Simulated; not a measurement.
# Atoms in RuTe₂

RuTe₂ (space group Pnnm, No. 58); a = 5.266 Å, b = 6.384 Å and c = 4.017 Å. The picture shows the structure after relaxing cell and atoms with PBEsol.

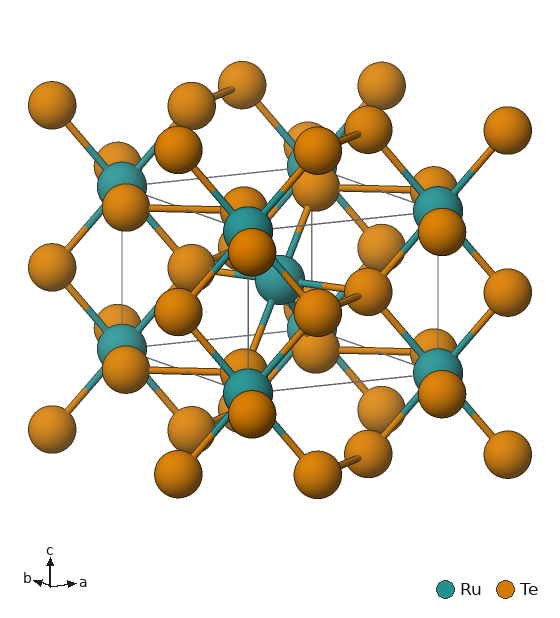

Thin lines mark the conventional cell. Atoms beyond the cell are drawn where they complete the neighbours of those inside.

## Questions

1. By how many Te atoms is Ru surrounded, and in which shape?
2. And seen from Te: to which atoms is it bound?

## Answers

1. Six Te, at the corners of a distorted octahedron, 2.61–2.63 Å away.
2. To three Ru and one Te.

The run says nothing on whether this crystal structure is the stable one.

Run time: 3.8 min on 1 thread of Arm Neoverse V2, shared host (cell relaxation, PBEsol, Te2Ru, 6 atoms, k-mesh 7×6×10, cutoff 420 eV).
